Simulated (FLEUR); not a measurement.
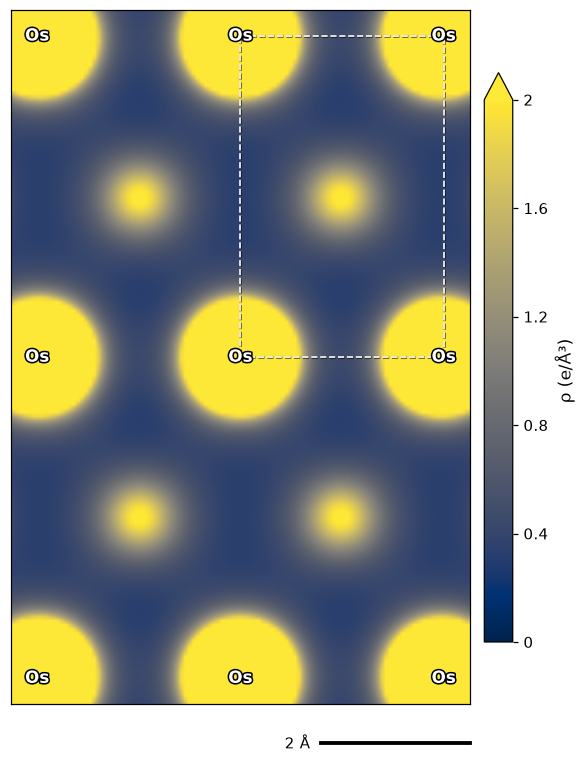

Os. Electron density on the (100) plane of the conventional cell.

Space group P6₃/mmc.

Method: FLEUR MaX-R8.1 (later development tree), FLEUR Kohn-Sham DFT of a periodic cell, PW91, all-electron.

**What do the fields say about this system?**

- The plane passes through Os nuclei.
- Atoms just off the plane (Os, 0.8 Å away) can leave unmarked features too.
- Os–Os (2.73 Å): the density is about 0.45 e/Å³ at the midpoint.
- Between the atoms the lowest density in this plane is 0.33 e/Å³.

The PW91 band structure behind this (2 atoms in its input) took 24 s of wall time on one thread of Arm Neoverse V2. The host was shared with other jobs.
